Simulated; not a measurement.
# How the lattice of Sr takes up heat

Sr in the cubic space group Im3̄m; a = 4.579 Å. The phonons behind the curve were computed with LDA by density-functional perturbation theory on 4 × 4 × 4 wavevectors (a plane-wave cutoff of 925 eV and 12 × 12 × 12 k-points).

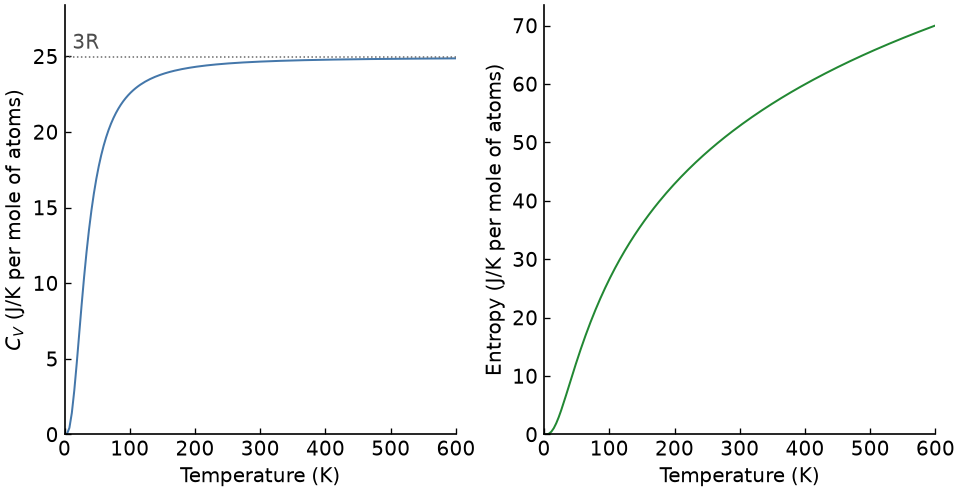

At 300 K the heat capacity is 24.7 J/K per mole of atoms, 99 % of the classical 3R = 24.9. It passes half of the classical value at 35 K. The highest phonon frequency is 111 cm⁻¹, which corresponds to 159 K: far below that temperature the stiffest modes are hardly excited. The vibrational entropy at 300 K is 52.9 J/K per mole of atoms. All of this is harmonic, at constant volume.

This is not the usual form of Sr, which has the space group Fm3̄m.

Measured cost: 4.5 min on 4 threads of Arm Neoverse V2, shared host (DFPT phonons and electron-phonon coupling, LDA, Sr, 1 atom, k-mesh 12×12×12, cutoff 925.2 eV, q-mesh 4×4×4).
